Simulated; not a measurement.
## FeAgO2: single-point calculation (part 1 of 2)

The run: single-point calculation of FeAgO2 (R-3m, 4 atoms in the cell). Method and program: DFT, PBE, plane waves, PAW, spin-orbit coupling.

The structure derives from an entry of the Crystallography Open Database.

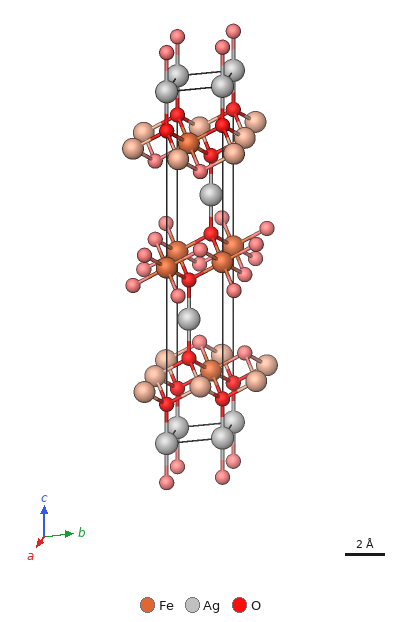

The structure as given in the input (ball-and-stick view of the cell 3 times as large as that of the calculation, set on its symmetry axes, seen slightly off an axis; neighbours outside the cell are drawn fainter). An atom can appear more than once, as a periodic image.

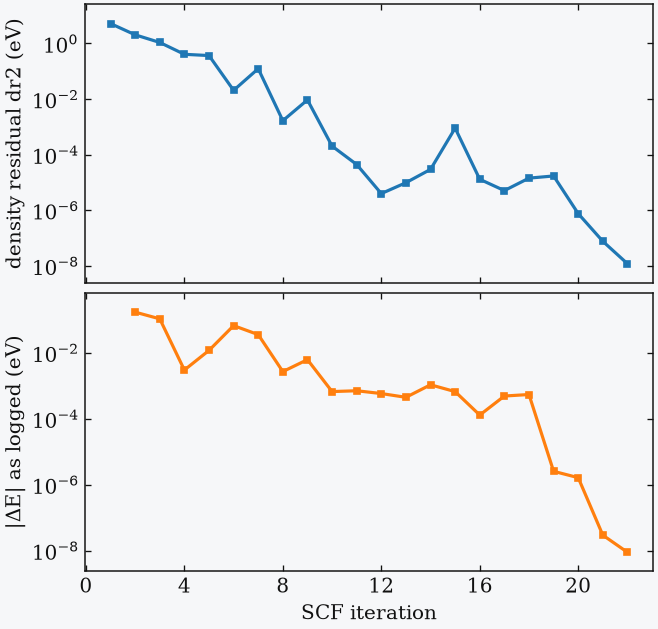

Convergence of the self-consistent field: density residual dr2 and size of the energy change against the SCF iteration. The residual falls unevenly and jumps up by a factor of two or more 6 times on the way down.

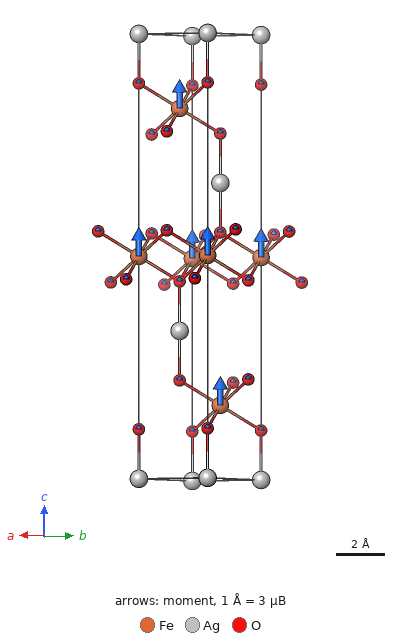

Magnetic moments of the sites as blue arrows (ball-and-stick view of the cell 3 times as large as that of the calculation, set on its symmetry axes, seen at an oblique angle; bonded neighbours outside the cell are drawn too); small moments hardly show. Site moments: Fe1 (3.76 μB); O3, O4 (0.64 μB); Ag2 (0.08 μB). They are counted near the atoms and needn't add up to the moment of the cell. Atoms are counted from 1 in the order of the input.

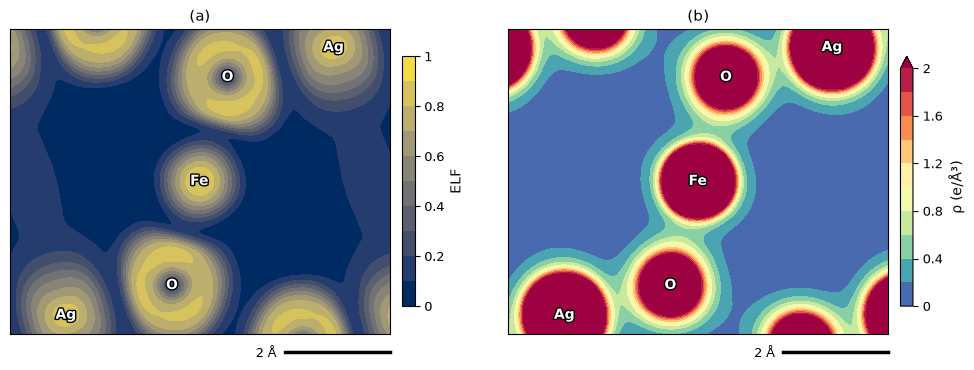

(a) electron localisation function; (b) valence pseudo-density on the (011̄) plane of the calculation cell. Atoms in the plane: Fe, Ag and O. Fe–O (2.05 Å): the density is about 0.55 e/Å³ at the midpoint; the ELF is about 0.15 at the midpoint; a polar contact without a shared pair, in a metal. Ag–O (2.10 Å): ρ at the midpoint is about 0.62 e/Å³; the ELF peaks at about 0.80 in the valence shell of O, 0.6 Å from its nucleus, and drops to about 0.15 between the two atoms; no shared pair; the contact is polar. Away from the nuclei the density in this plane falls to 0.03 e/Å³ at its lowest. The strong features right at Fe and Ag lie inside the PAW spheres (semicore, d or f shells) and say nothing about bonding. Core electrons are frozen (PAW), so the fields are smoothed inside the atomic spheres.

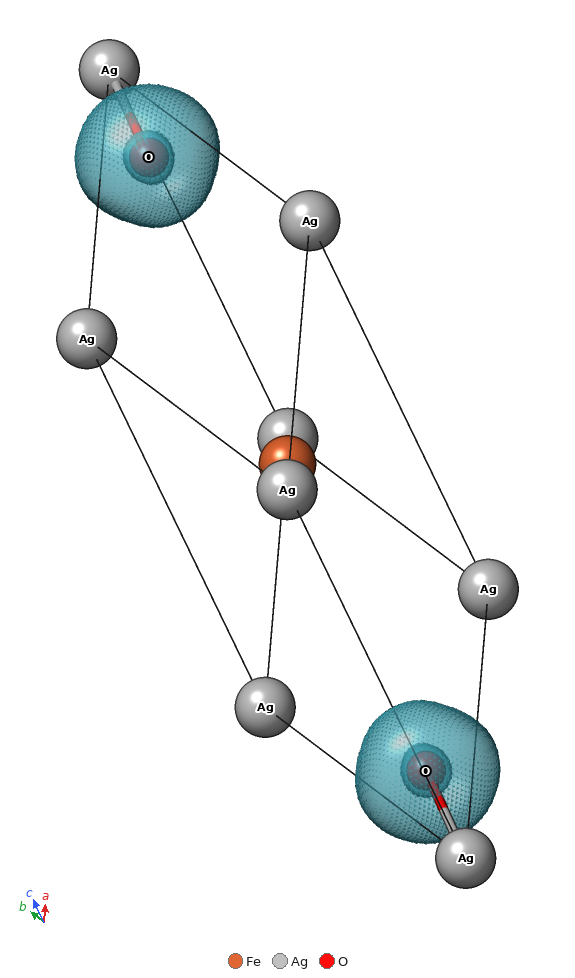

Isosurface of the ELF at 0.65 (cyan), seen slightly off an axis. Core shells and regions of very low density are left out. Sticks mark near contacts. The outline is the calculation cell. Profiles from the grid: Fe–O (2.05 Å): the ELF is about 0.15 at the midpoint; a polar contact without a shared pair, in a metal. Ag–O (2.10 Å): the ELF peaks at about 0.80 in the valence shell of O, 0.6 Å from its nucleus, and drops to about 0.15 between the two atoms (no shared pair; the contact is polar).

The input and output of the run follow.

## Input file
```yaml
crystal:
  lattice:
    - [1.52720452169, 0.8817319417056, 6.2803659494]
    - [-1.52720452169, 0.8817319417056, 6.2803659494]
    - [0.0, -1.763463883411, 6.2803659494]
  atoms:
    - { symbol: Fe, position: [0.5, 0.5, 0.5], spin: 5.0, spin_axis: [0.0, 0.0, 1.0] }
    - { symbol: Ag, position: [0.0, 0.0, 0.0] }
    - { symbol: O, position: [0.1112186055, 0.1112186055, 0.1112186055] }
    - { symbol: O, position: [0.8887813945, 0.8887813945, 0.8887813945] }
basis:
  ecutwfc: 420
  ecutrho_ratio: 4
kpoints:
  mp_grid: { grid: [12, 12, 12] }
hamiltonian:
  xc: pbe
scf:
  occupations: { method: gaussian, width: 0.05 }
output:
  forces: true
  stress: true
  write_density: true
  write_potential: true
  elf: true
  volumetric_format: npy
magnetization:
  noncollinear: true
  spin_orbit: true
```

Command:
```bash
dft run input.yaml --threads 4 --pin off --max-ram 7168MiB --backend cpu --events-out ev --progress --plain --runs-dir out
```

## Log
```
Warning: output.stress: scf.convergence.dr2_threshold = 1e-7 eV (the SCF's general default) is looser than the 4e-10 eV advised for a printed stress (1e-10 eV for each atom of the cell: 4). What an SCF threshold leaves in a stress goes as its square root, and in the free energy as the threshold itself, and one threshold admits the most on a small cell: of the crystals measured, under no hybrid functional and no lock of the moments, on runs that ended without the residual-converged pass, on stresses that held no estimate of that error, the worst erred by over 100 MPa in a component at 1e-7 eV an atom and by under 5 at 1e-10. Set scf.convergence.dr2_threshold to 4e-10 eV or tighter. The threshold is an SCF's pass mark: one that does not reach it within its budget of iterations ends unconverged, or closes short of it on a stop that the run arms, and scf.convergence.dr2_threshold's page says what that costs each kind of run
basis.fft_grid_basis auto: the FFT boxes are laid along the combinations [[1, -1, 0], [0, 1, 0], [0, -1, 1]] of the cell's own vectors, 3.054, 6.523 and 3.054 Å long. The dense box has 24×45×24 points. Along the cell's own vectors, as sized, it would have 45×45×45, 3.52 times as many. Of the 6 symmetry operations that the crystal satisfies within crystal.symmetry.tolerance (time reversal apart; of a slab, those that keep its plane) the dense box along the cell's own vectors carries 6, and the one as laid loses 4 of those. basis.fft_grid_basis: typed keeps the cell's own vectors: state it where this run's energies or levels are differenced outside the engine with another run's, or held beside a run that keeps those vectors. Those combinations have planes normal to reciprocal vector 3, as the cell's own vectors have. Each planar average written beside output.write_density, output.write_potential has a row for each plane of the box: 24. The volumetric files lie along those combinations, not along the cell's own vectors: a cube or XSF file states them, and fields.json those of NumPy files.
Engine: dft, aarch64-unknown-linux-gnu
Pseudopotentials: kind: paw_fr
Pseudopotential: Fe, paw_fr, valence charge 16, recommended cutoff 420 eV (normal), Fe.paw#standard-fr
Pseudopotential: Ag, paw_fr, valence charge 19, recommended cutoff 420 eV (normal), Ag.paw#standard-fr
Pseudopotential: O, paw_fr, valence charge 6, recommended cutoff 420 eV (normal), O.paw#standard-fr
Functional definition: PBE
  parameter kappa = 0.804
  parameter beta = 0.06672455060314922
  exchange = pbe_x(kappa = kappa, mu = beta*pi^2/3)
  correlation = pbe_c(beta = beta)
Crystal: 4 atoms, lattice volume = 50.742 Å³
Basis set: ecut = 420 eV, 987 PW (Γ), FFT grids on a1−a2, a2, −a2+a3, exchange–correlation on 48×90×48 points (8 copies of the dense FFT grid, shifted against one another)
Bands: 58, of which v1, the nominal top of the filled ones, is band 47 counted from 1 (46 counted from 0)
Symmetry: 6 space group operations + 6 with time reversal
Magnetic group: BNS 166.101 (UNI 1331), of the structure as read, at distance tolerance 3.7e-5 Å
k-points: 189 of 1728 (time reversal used)
Projection manifold: j_resolved (fully-relativistic pseudo-atomic orbitals)
Non-local potential: Fe, projectors of the file, l = 0: 3, l = 1: 4, l = 2: 6, l = 3: 2
Non-local potential: Ag, projectors of the file, l = 0: 3, l = 1: 4, l = 2: 4, l = 3: 2
Non-local potential: O, projectors of the file, l = 0: 2, l = 1: 4, l = 2: 2
PAW form: soft (Blöchl's): semilocal exchange-correlation on the pseudo side does not see the compensation charge
PAW one-centre angular grid: Fe, 590 points (default); XC on 64 Gauss nodes
PAW one-centre angular grid: Ag, 590 points (default); XC on 96 Gauss nodes
PAW one-centre angular grid: O, 110 points (default); XC on 64 Gauss nodes
Initial density: superposition of atomic densities (chi_scale 0.1, normalization cell, long waves kept (reshape's long-wave potential 0.62 eV rms))
Starting moments: Σ|m| = 5 μB on 1 of 4 sites
Initial wavefunctions: pseudopotential atomic-orbital guess
Functional: x = pbe(κ = 0.804, μ = 0.2195149727645171), c = pbe(β = 0.06672455060314922)
```

The run behind this (4 atoms in its input) took 99 s (wall time) on 4 threads of Arm Neoverse V2, with a peak memory of 1.2 GiB. The host was shared, and the program was a development build.
